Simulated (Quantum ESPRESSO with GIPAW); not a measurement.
## LiTaO3: from the crystal structure to its NMR spectrum

Aim: the magnetic shielding of every site in LiTaO3.

Calculated with Quantum ESPRESSO with GIPAW 8.0dev (patched build); DFT, PBEsol, plane-wave PAW (pslibrary 1.0.0 recipes), scalar-relativistic, GIPAW; a patched development version of the program.

**1. Set-up**

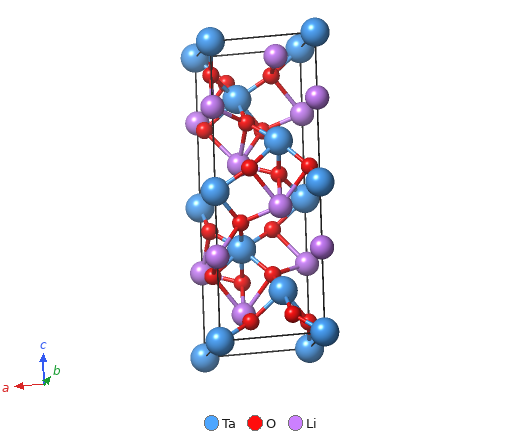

The cell as given, from a free direction (tantalum blue, oxygen red, lithium purple). This picture shows the conventional cell, with its axes. Bonds to atoms that aren't drawn are left out. Some periodic images of atoms are drawn too.

The cell is an entry of the Crystallography Open Database; it need not be the form that is stable at ambient conditions.

This structure had its atoms relaxed beforehand (DFT, PBEsol, plane-wave PAW (pslibrary 1.0.0 recipes), Quantum ESPRESSO with GIPAW), starting from the database entry, since shieldings follow bond lengths closely.

**2. The SCF step**

The shielding is a linear response of the occupied states, which this run provides. It is converged far beyond what an energy needs, since the response uses the wavefunctions themselves. No empty states are asked for: the response is solved without them. The mesh has a spacing of 0.30 Å⁻¹ at most. The PAW files were made with ld1.x from the pslibrary 1.0.0 recipes, with GIPAW reconstruction switched on.

Contents of scf.in:

```
&control
  calculation = 'scf'
  prefix = 'x'
  outdir = './tmp/'
  pseudo_dir = './'
/
&system
  ibrav = 0
  nat = 10
  ntyp = 3
  ecutwfc = 55
  ecutrho = 330
  nbnd = 34
/
&electrons
  conv_thr = 1.0d-10
  mixing_beta = 0.7
  electron_maxstep = 100
/
ATOMIC_SPECIES
  Ta 180.948 Ta.pbesol-spn-kjpaw_psl.1.0.0-gipaw.UPF
  O 15.999 O.pbesol-n-kjpaw_psl.1.0.0-gipaw.UPF
  Li 6.940 Li.pbesol-sl-kjpaw_psl.1.0.0-gipaw.UPF
CELL_PARAMETERS angstrom
  2.57700000 1.48783164 4.59433333
  -2.57700000 1.48783164 4.59433333
  0.00000000 -2.97566329 4.59433333
ATOMIC_POSITIONS crystal
  Ta 0.49930262 0.49930262 0.49930262
  Ta -0.00069738 -0.00069738 -0.00069738
  O 0.62211408 0.22765869 0.86056769
  O 0.86056769 0.62211408 0.22765869
  O 0.22765869 0.86056769 0.62211408
  O 0.36056769 0.72765869 0.12211408
  O 0.72765869 0.12211408 0.36056769
  O 0.12211408 0.36056769 0.72765869
  Li 0.78145692 0.78145692 0.78145692
  Li 0.28145692 0.28145692 0.28145692
K_POINTS automatic
  5 5 5 0 0 0
```

The run is started by

```
$ mpirun -np 4 pw.x -nk 4 -in scf.in > scf.out
```

Output:

```text
using ibrav=0 with symmetry is DISCOURAGED, use correct ibrav instead

     bravais-lattice index     =            0
     lattice parameter (alat)  =      10.3440  a.u.
     unit-cell volume          =     713.2447 (a.u.)^3
     number of atoms/cell      =           10
     number of atomic types    =            3
     number of electrons       =        68.00
     number of Kohn-Sham states=           34
     kinetic-energy cutoff     =      55.0000  Ry
     charge density cutoff     =     330.0000  Ry
     scf convergence threshold =      1.0E-10
     mixing beta               =       0.7000
     number of iterations used =            8  plain     mixing
     Exchange-correlation= SLA-PW-PSX-PSC
                           (   1   4  10   8   0   0   0)
[...]
Ta               13.00   180.94800     Ta( 1.00)
     O                 6.00    15.99900     O ( 1.00)
     Li                3.00     6.94000     Li( 1.00)

      6 Sym. Ops. (no inversion) found ( 3 have fractional translation)
[...]
number of k points=    19
[...]
Dense  grid:    72105 G-vectors     FFT dimensions: (  60,  60,  60)

     Smooth grid:    39287 G-vectors     FFT dimensions: (  50,  50,  50)

     Check: negative core charge=   -0.000002

     Initial potential from superposition of free atoms

     starting charge      67.9888, renormalised to      68.0000
     Starting wfcs are   54 randomized atomic wfcs

     Self-consistent Calculation

     iteration #  1     ecut=    55.00 Ry     beta= 0.70
     Davidson diagonalization with overlap
     ethr =  1.00E-02,  avg # of iterations =  1.0

     total energy              =   -1711.75662822 Ry
     estimated scf accuracy    <       3.35567378 Ry

     iteration #  2     ecut=    55.00 Ry     beta= 0.70
     Davidson diagonalization with overlap
     ethr =  4.93E-03,  avg # of iterations =  7.8

     total energy              =   -1713.10384821 Ry
     estimated scf accuracy    <       4.52871210 Ry

     iteration #  3     ecut=    55.00 Ry     beta= 0.70
     Davidson diagonalization with overlap
     ethr =  4.93E-03,  avg # of iterations =  2.2

     total energy              =   -1712.71652842 Ry
     estimated scf accuracy    <       1.17755553 Ry

[...]
c_bands:  2 eigenvalues not converged
[...]
total energy              =   -1713.74848669 Ry
[...]
iteration # 54     ecut=    55.00 Ry     beta= 0.70
     Davidson diagonalization with overlap
     ethr =  3.27E-13,  avg # of iterations =  1.9

     total energy              =   -1713.74848669 Ry
     estimated scf accuracy    <          1.1E-10 Ry

     iteration # 55     ecut=    55.00 Ry     beta= 0.70
     Davidson diagonalization with overlap
     ethr =  1.68E-13,  avg # of iterations =  7.3

     End of self-consistent calculation
     [one-electron energies left out]

!    total energy              =   -1713.74848669 Ry
     total all-electron energy =    -63332.353714 Ry
     estimated scf accuracy    <          2.2E-11 Ry

     The total energy is the sum of the following terms:
     one-electron contribution =    -142.06913043 Ry
     hartree contribution      =     105.92833951 Ry
     xc contribution           =    -132.34262491 Ry
     ewald contribution        =    -328.77802984 Ry
     one-center paw contrib.   =   -1216.48704101 Ry

     convergence has been achieved in  55 iterations
[...]
JOB DONE.
```

The job ended after 3.1 min (4 MPI ranks of Arm Neoverse V1, shared host; peak memory 0.73 GiB).

It converged in 55 cycles to an estimated accuracy of 2e-11 Ry, on 19 irreducible k-points.

**3. Magnetic response**

The job finds the current that a weak uniform field induces (applied as a long wave, q_gipaw) and the field that this current makes at each nucleus. On atoms with p or d valence electrons much of the paramagnetic part arises close to the nucleus, where the PAW partial waves rebuild the true states. pawproj makes the reconstruction use the PAW data sets' own projectors.

Contents of nmr.in:

```
&inputgipaw
  job = 'nmr'
  prefix = 'x'
  tmp_dir = './tmp/'
  restart_mode = 'from_scratch'
  verbosity = 'low'
  q_gipaw = 0.01
  spline_ps = .true.
  conv_threshold = 1.0d-11
  use_nmr_macroscopic_shape = .false.
  pawproj(1) = .true.
  pawproj(2) = .true.
  pawproj(3) = .true.
/
```

The run is started by

```
$ mpirun -np 4 gipaw.x -in nmr.in > nmr.out
```

Output:

```text
[banner, memory and clock lines left out]
[a note of our patched build left out]

     Parallelizing q-star over 1 images

     IMPORTANT: XC functional enforced from input :
     Exchange-correlation= PBESOL
                           (   1   4  10   8   0   0   0)
     Any further DFT definition will be discarded
     Please, verify this is what you really want

     Check: negative core charge=   -0.000002
[...]
WARNING: some symmetry operations do not permute x, y and z, so the susceptibility and the shape term are
     wrong: all shieldings move alike (in wurtzite BN nosym gave 13 and 6 ppm more at 3 and 6 points an axis).
     Run pw.x with nosym, and raise the mesh until the susceptibility stays

     alpha_pv=    133.8091 eV

     spline_ps is .false., expect some extrapolation errors

     q-space interpolation up to    66.00 Rydberg

     GIPAW job: nmr
     NMR macroscopic correction: no
[...]
Computing the magnetic susceptibility     isolve=0    ethr=  0.1000E-10
     Starting from scratch
     k-point #    1 of    19      pool #  1    cpu time:       1.3
[...]
End of magnetic susceptibility calculation

     f-sum rule (1st term):
           -68.3326         -0.0000          0.0000
             0.0000        -68.3326         -0.0000
             0.0000         -0.0000        -68.3299

     f-sum rule (2nd term):
            -1.6696          0.0000          0.0000
             0.0000         -1.6696         -0.0000
            -0.0000         -0.0000         -1.6761

     f-sum rule (should be   -69.9984):
           -70.0022         -0.0000          0.0000
             0.0000        -70.0022         -0.0000
             0.0000         -0.0000        -70.0060

[... susceptibilities left out ...]
     Contributions to the NMR chemical shifts: -------------------------------

     Macroscopic shape contribution in ppm:                    0.00
             0.0000          0.0000          0.0000
             0.0000          0.0000          0.0000
             0.0000          0.0000          0.0000

     Core contribution in ppm:

     Atom  1  Ta  pos: ( -0.000000 -0.000000  1.257242)  core sigma:        9173.71
     Atom  2  Ta  pos: ( -0.000000  0.000000 -0.001756)  core sigma:        9173.71
     Atom  3  O   pos: (  0.185705 -0.236845  1.435543)  core sigma:         270.50
     Atom  4  O   pos: (  0.112261  0.279248  1.435543)  core sigma:         270.50
     Atom  5  O   pos: ( -0.297966 -0.042403  1.435543)  core sigma:         270.50
     Atom  6  O   pos: ( -0.172822  0.229407  1.015877)  core sigma:         270.50
     Atom  7  O   pos: (  0.285083  0.034965  1.015877)  core sigma:         270.50
     Atom  8  O   pos: ( -0.112261 -0.264372  1.015877)  core sigma:         270.50
     Atom  9  Li  pos: (  0.000000 -0.000000  1.967705)  core sigma:           0.00
     Atom 10  Li  pos: (  0.000000 -0.000000  0.708707)  core sigma:           0.00

     Bare contribution in ppm:

     Atom  1  Ta  pos: ( -0.000000 -0.000000  1.257242)  bare sigma:         -19.36
[...]
Atom  2  Ta  pos: ( -0.000000  0.000000 -0.001756)  bare sigma:         -19.36
[...]
Atom  3  O   pos: (  0.185705 -0.236845  1.435543)  bare sigma:         -38.25
[...]
Atom  4  O   pos: (  0.112261  0.279248  1.435543)  bare sigma:         -38.25
[...]
Atom  5  O   pos: ( -0.297966 -0.042403  1.435543)  bare sigma:         -38.25
[...]
Atom  6  O   pos: ( -0.172822  0.229407  1.015877)  bare sigma:         -38.25
[...]
Atom  7  O   pos: (  0.285083  0.034965  1.015877)  bare sigma:         -38.25
[...]
Atom  8  O   pos: ( -0.112261 -0.264372  1.015877)  bare sigma:         -38.25
[...]
Atom  9  Li  pos: (  0.000000 -0.000000  1.967705)  bare sigma:          15.98
[...]
Atom 10  Li  pos: (  0.000000 -0.000000  0.708707)  bare sigma:          15.98
[...]
Diamagnetic contribution in ppm:

     Atom  1  Ta  pos: ( -0.000000 -0.000000  1.257242)  dia sigma:         -73.70
[...]
Atom  2  Ta  pos: ( -0.000000  0.000000 -0.001756)  dia sigma:         -73.70
[...]
Atom  3  O   pos: (  0.185705 -0.236845  1.435543)  dia sigma:          17.67
[...]
Atom  4  O   pos: (  0.112261  0.279248  1.435543)  dia sigma:          17.67
[...]
Atom  5  O   pos: ( -0.297966 -0.042403  1.435543)  dia sigma:          17.67
[...]
Atom  6  O   pos: ( -0.172822  0.229407  1.015877)  dia sigma:          17.67
[...]
Atom  7  O   pos: (  0.285083  0.034965  1.015877)  dia sigma:          17.67
[...]
Atom  8  O   pos: ( -0.112261 -0.264372  1.015877)  dia sigma:          17.67
[...]
Atom  9  Li  pos: (  0.000000 -0.000000  1.967705)  dia sigma:          70.22
[...]
Atom 10  Li  pos: (  0.000000 -0.000000  0.708707)  dia sigma:          70.22
[...]
Paramagnetic contribution in ppm:

     Atom  1  Ta  pos: ( -0.000000 -0.000000  1.257242)  para sigma:       -8185.38
[...]
Atom  2  Ta  pos: ( -0.000000  0.000000 -0.001756)  para sigma:       -8185.38
[...]
Atom  3  O   pos: (  0.185705 -0.236845  1.435543)  para sigma:        -159.68
[...]
Atom  4  O   pos: (  0.112261  0.279248  1.435543)  para sigma:        -159.68
[...]
Atom  5  O   pos: ( -0.297966 -0.042403  1.435543)  para sigma:        -159.68
[...]
Atom  6  O   pos: ( -0.172822  0.229407  1.015877)  para sigma:        -159.68
[...]
Atom  7  O   pos: (  0.285083  0.034965  1.015877)  para sigma:        -159.68
[...]
Atom  8  O   pos: ( -0.112261 -0.264372  1.015877)  para sigma:        -159.68
[...]
Atom  9  Li  pos: (  0.000000 -0.000000  1.967705)  para sigma:          -1.50
[...]
Atom 10  Li  pos: (  0.000000 -0.000000  0.708707)  para sigma:          -1.50
[...]
Paramagnetic US occ-occ contribution in ppm:

     Atom  1  Ta  pos: ( -0.000000 -0.000000  1.257242)  para_oo sigma:         -43.14
[...]
Atom  2  Ta  pos: ( -0.000000  0.000000 -0.001756)  para_oo sigma:         -43.14
[...]
Atom  3  O   pos: (  0.185705 -0.236845  1.435543)  para_oo sigma:           0.80
[...]
Atom  4  O   pos: (  0.112261  0.279248  1.435543)  para_oo sigma:           0.80
[...]
Atom  5  O   pos: ( -0.297966 -0.042403  1.435543)  para_oo sigma:           0.80
[...]
Atom  6  O   pos: ( -0.172822  0.229407  1.015877)  para_oo sigma:           0.80
[...]
Atom  7  O   pos: (  0.285083  0.034965  1.015877)  para_oo sigma:           0.80
[...]
Atom  8  O   pos: ( -0.112261 -0.264372  1.015877)  para_oo sigma:           0.80
[...]
Atom  9  Li  pos: (  0.000000 -0.000000  1.967705)  para_oo sigma:          -0.00
[...]
Atom 10  Li  pos: (  0.000000 -0.000000  0.708707)  para_oo sigma:          -0.00
[...]
Paramagnetic US L_R Q_R contribution in ppm:

     Atom  1  Ta  pos: ( -0.000000 -0.000000  1.257242)  para_lq sigma:        2160.75
[...]
Atom  2  Ta  pos: ( -0.000000  0.000000 -0.001756)  para_lq sigma:        2160.75
[...]
Atom  3  O   pos: (  0.185705 -0.236845  1.435543)  para_lq sigma:        -208.46
[...]
Atom  4  O   pos: (  0.112261  0.279248  1.435543)  para_lq sigma:        -208.46
[...]
Atom  5  O   pos: ( -0.297966 -0.042403  1.435543)  para_lq sigma:        -208.46
[...]
Atom  6  O   pos: ( -0.172822  0.229407  1.015877)  para_lq sigma:        -208.46
[...]
Atom  7  O   pos: (  0.285083  0.034965  1.015877)  para_lq sigma:        -208.46
[...]
Atom  8  O   pos: ( -0.112261 -0.264372  1.015877)  para_lq sigma:        -208.46
[...]
Atom  9  Li  pos: (  0.000000 -0.000000  1.967705)  para_lq sigma:          -0.16
[...]
Atom 10  Li  pos: (  0.000000 -0.000000  0.708707)  para_lq sigma:          -0.16
[...]
Total NMR chemical shifts in ppm: ---------------------------------------
     (adopting the Simpson convention for anisotropy and asymmetry)-----------

     Atom  1  Ta  pos: ( -0.000000 -0.000000  1.257242)  Total sigma:        3012.88
          3044.6732        -46.9436         -0.0000
            46.9436       3044.6732         -0.0000
             0.0000         -0.0000       2949.2907

     Ta      1    anisotropy:    -95.38    eta:    0.0000
[...]
Atom  2  Ta  pos: ( -0.000000  0.000000 -0.001756)  Total sigma:        3012.88
[... its tensor is left out ...]
     Atom  3  O   pos: (  0.185705 -0.236845  1.435543)  Total sigma:        -117.42
          -121.1881       -109.4221        103.9659
          -114.0092       -114.7890        -76.4921
           107.3745        -88.2626       -116.2770

     O       3    anisotropy:    300.26    eta:    0.1977
[...]
Atom  4  O   pos: (  0.112261  0.279248  1.435543)  Total sigma:        -117.42
[... its tensor is left out ...]
     Atom  5  O   pos: ( -0.297966 -0.042403  1.435543)  Total sigma:        -117.42
[... its tensor is left out ...]
     Atom  6  O   pos: ( -0.172822  0.229407  1.015877)  Total sigma:        -117.42
[... its tensor is left out ...]
     Atom  7  O   pos: (  0.285083  0.034965  1.015877)  Total sigma:        -117.42
[... its tensor is left out ...]
     Atom  8  O   pos: ( -0.112261 -0.264372  1.015877)  Total sigma:        -117.42
[... its tensor is left out ...]
     Atom  9  Li  pos: (  0.000000 -0.000000  1.967705)  Total sigma:          84.53
            85.3932          0.5230          0.0000
            -0.5230         85.3932          0.0000
             0.0000          0.0000         82.8063

     Li      9    anisotropy:     -2.59    eta:    0.0000
[...]
Atom 10  Li  pos: (  0.000000 -0.000000  0.708707)  Total sigma:          84.53
[... its tensor is left out ...]
```

Wall time 20 min (4 MPI ranks); peak memory 0.43 GiB; 79 min of CPU time.

The f-sum rule is met to 0.0076 of 70.0 (0.01 %). Converged shieldings require that this miss be small, but a small miss does not prove them. gipaw.x warns that with these symmetry operations the susceptibility and the shape term are unreliable; the other terms are not touched.

From the symmetric part of each tensor, with principal values σ11 ≤ σ22 ≤ σ33: σ_iso is their mean, the span is σ33 − σ11 and the skew 3(σ_iso − σ22)/span. (gipaw.x prints an anisotropy in another convention.)

```
site  atom no.  atoms in cell  σ_iso (ppm)  span (ppm)   skew
  Ta         1              2         3013          95  -1.00
   O         3              6       -117.4       320.0   0.75
  Li         9              2        84.53        2.59  -1.00
```

The macroscopic shape term is switched off. For a spherical sample the valence susceptibility of this run would add about 3 ppm to every site, a rough estimate, since the susceptibility converges slowly and lacks part of the PAW terms, above all in hexagonal and trigonal cells. Differences within the crystal don't depend on it, but shieldings of different compounds can't be compared to better than a few ppm without it.

An axis of order three or more runs through Ta and Li, so two principal values coincide and the skew is ±1. In this run the largest span is that of O (site symmetry 1), with principal values -237.3, -197.7 and 82.8 ppm.

How the isotropic values are made up (ppm). The core part is that of the free atom's core; bare is the current of the smooth valence states; the last two are what the PAW spheres add to the diamagnetic and the paramagnetic current:

```
site    core   bare  reconstruction, dia  reconstruction, para
  Ta  9173.7  -19.4                -73.7               -6067.8
   O   270.5  -38.3                 17.7                -367.3
  Li     0.0   16.0                 70.2                  -1.7
```

7Li, 17O and 181Ta also have a quadrupolar coupling here. It is not given: on PAW files the efg job of this gipaw.x leaves out the augmentation charge of neighbouring atoms and can miss by tens of per cent.

**4. From shieldings to shifts**

A shielding is counted from the bare nucleus and a shift from a reference compound, with the opposite sign. Here the reference is a mean over several measured solids, with the slope held at one.

To turn shieldings into shifts, lines fitted to measured solids are used. 7Li: δ = (87.45 − σ), zero at aqueous Li+, fitted to 8 measured values, from Li2CO3, Li2O, Li2S, Li2Si2O5, LiBr, LiCl, LiF and LiPF6, with a scatter of 0.96 ppm r.m.s., with σ taken with the shape term of a sphere (3.3 ppm here). Kinds of site that fitted badly were split off after the misses were seen, so the scatter is that of the points kept.

Covalently bonded atoms count as neighbours within 1.18 times the sum of their radii. Otherwise a cation's neighbours lie within 1.2 times its shortest bond (1.3 for large cations, each anion's radius taken off where they differ), and an anion's are the cations that count it.

```
site  atom no.  atoms in cell     surroundings     bonds (Å)  δ_iso (ppm)
  Ta         1              2             TaO6  1.91 to 2.05            -
   O         3              6  bound to Ta2Li2  1.91 to 2.30            -
  Li         9              2             LiO6  2.06 to 2.30        -0.43
```

**5. What came out**

```
7Li shift                          : -0.43 ppm
17O shielding without shape term   : -117.4 ppm
181Ta shielding without shape term : 3013 ppm
```

7Li has one site (LiO6), with isotropic shift -0.43 ppm. No sound run at another cutoff or mesh is at hand, so convergence rests on the f-sum rule and on experience with these files. Spin-orbit coupling is missing, which matters for Ta and for the light atoms bound to such centres. The scalar-relativistic files are used with non-relativistic response operators, which weighs most on the heavy atoms' own shieldings. This build of gipaw.x prints that it is not audited and that its numbers are no references by themselves. It also reports spline_ps as false although the input sets it; why was not traced. The sphere term behind these shifts is unreliable in hexagonal and trigonal cells, by up to a few ppm. pw.x warned of eigenvalues not converged in some cycles of 4 ground-state runs, which then met the threshold.

[Banner, clock, file and message-heading lines were taken out of the pw.x and gipaw.x logs.]

[Logs are printed without paths, hosts, clocks, repeated set-up lines and the standing remarks that a program may print on its own settings, such as how far it seeks lower states.]

[Hosts, paths, dates, database ids (printed as entryN), source tags and the programs' standing remarks are cut or masked in the printed files.]

[Where no reference line passes its bar on scatter, no shift is given, so a measured shift of this compound may stand uncompared.]
